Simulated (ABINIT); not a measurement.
# AlN (scaled on purpose to 0.96 of the tabulated volume): shift of the fundamental gap against temperature, fitted and tested on a withheld row

System: AlN (scaled on purpose to 0.96 of the tabulated volume), 1 Al and 1 N in the cell, space group Fm-3m. Cell as run: a = 2.838, b = 2.838, c = 2.838 Å, angles 60.0, 60.0, 60.0°, 2 atoms.

Method: DFT LDA, scalar-relativistic, plane waves, PseudoDojo norm-conserving pseudopotentials (ABINIT 10.8.3). Settings shared by all rows: cutoff 42 Ha, 24×24×24 k-mesh, fixed occupations, 4×4×4 q-mesh, fine mesh 24×24×24, 14 bands, sternheimer 1, zcut 0.01 eV, froehlich correction on. The Fröhlich pole makes the plain sum converge as a + b/N at large N. The last two meshes, N = 16 and 24, extrapolate to a = -330 meV, against -351 meV with the analytic term on the densest mesh; coarser meshes do not yet follow the law. Without the analytic Fröhlich term at the zone centre the densest mesh gives -266 meV against -351 meV with it. The difference is the size of the analytic term on this mesh.

Non-adiabatic Allen-Heine-Cardona theory, fixed cell.

The table, with one value held back:

| temperature (K) | shift of the fundamental gap (meV) |
| --- | --- |
| 0 | -351 |
| 100 | -352 |
| 200 | -361 |
| 300 | -378 |
| 400 | -403 |
| 500 | -434 |
| 600 | -469 |
| 700 | ? |
| 800 | -545 |

**Question.** Fit the rows given and predict the shift of the fundamental gap at temperature = 700 K.

**Law.** In a one-oscillator model the gap shift follows the Bose–Einstein number n = 1/(exp(Θ/T) − 1). A scan over Θ on the fitted rows gives the least misfit at Θ = 820 K, and the rest is a straight line in n. In symbols, ΔE = c0 + c1 n, with shift of the fundamental gap in meV.

**Fit.** Least squares on 8 rows: the means are 0.172105 for n and -411.625 for the value; the sums about the means are Sxx = 0.278127 and Sxy = -95.1696. So c1 = Sxy/Sxx = -342.18 and c0 = -411.625 − c1 × 0.172105 = -352.73.

| temperature (K) | n | computed | fit | computed − fit |
| --- | --- | --- | --- | --- |
| 0 | 0 | -351 | -352.7 | 1.7 |
| 100 | 2.747e-4 | -352 | -352.8 | 0.8 |
| 200 | 0.016852 | -361 | -358.5 | -2.5 |
| 300 | 0.069521 | -378 | -376.5 | -1.5 |
| 400 | 0.14776 | -403 | -403.3 | 0.3 |
| 500 | 0.24066 | -434 | -435.1 | 1.1 |
| 600 | 0.3422 | -469 | -469.8 | 0.8 |
| 800 | 0.55957 | -545 | -544.2 | -0.8 |

An adiabatic single oscillator would have c0 = c1/2 = -171 meV; the fit has c0 = -353 meV. The two need not agree: several modes take part, and in a polar crystal a non-adiabatic part adds to the shift at all temperatures.

**Prediction.** At temperature = 700 K, n = 0.44912, so the law predicts -506.4 meV. The computed value is -507 meV, within one unit of its last digit of the prediction. The row lies between fitted rows, so this is an interpolation. The miss is of the size of the rounding of the printed values.

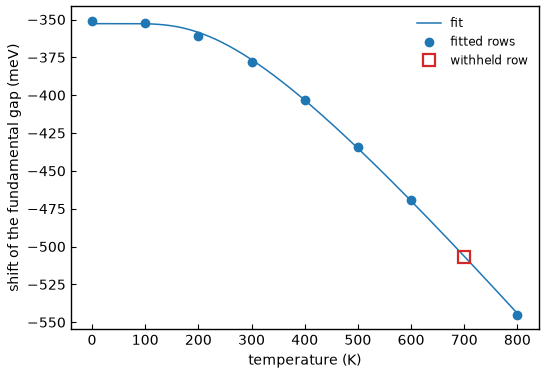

The rows, the fitted law and the withheld row.

Measured cost of this study's runs, whether or not they are used above (ABINIT, LDA, AlN, 2 atoms, cutoff 42 Ha, q-mesh 4×4×4), all on 4 MPI ranks of Arm Neoverse V2, shared host:

| run | k-mesh | dense mesh | wall time |
| --- | --- | --- | --- |
| phonons and first-order potentials by linear response | 8×8×8 | – | 5.3 min |
| electron-phonon self-energy | 24×24×24 | 24×24×24 | 71 s |

Each time is that of one step. Some steps read the files of earlier runs, which need not all be listed here.

[Hosts, paths, dates, database ids (printed as entryN), source tags and the programs' standing remarks are cut or masked in the printed files.]
